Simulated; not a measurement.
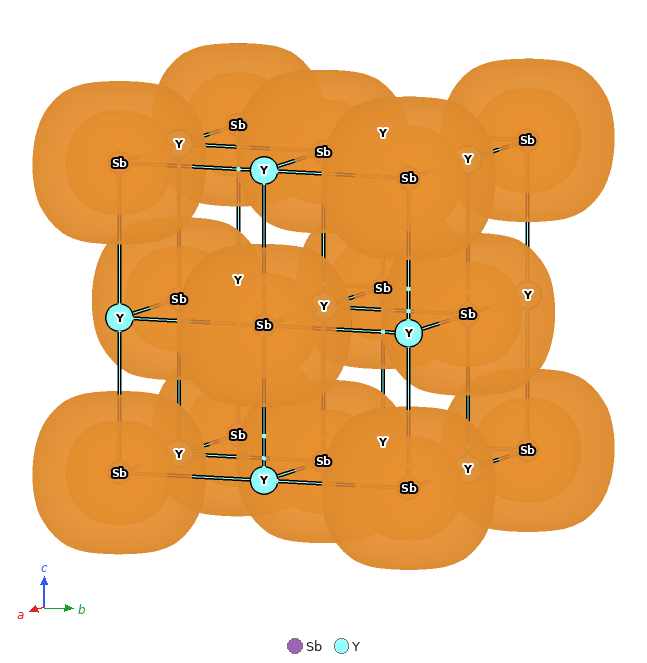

YSb. Isosurface of the electron localisation function at 0.45 (orange), seen slightly off an axis. Only the valence region is drawn (cores and ρ < 0.01 e/Å³ removed). Sticks mark near contacts.

Space group Fm-3m.

Method: the program Kohn-Sham DFT of a periodic cell, HSE03, built-in PAW.

Core electrons are frozen (PAW), so the fields are smoothed inside the atomic spheres.

Question: Identify the bonds, lone pairs and shells in this picture.

Answer: At this value the surface marks out four regions wrapped around Sb (the valence shell of each), counted in one cell of 8 atoms. Any copies at cell faces, edges or corners count once.

Values along the shortest contacts:
Y–Sb (3.12 Å): the ELF peaks at about 0.65 in the valence shell of Sb, 1.4 Å from its nucleus, and drops to about 0.20 between the two atoms.

Run time: the HSE03 single point behind this (2 atoms in its input) took 13 s on one thread of AMD EPYC 9R45 (Zen 5). The host was shared, so the time is rough. The program was a development build.
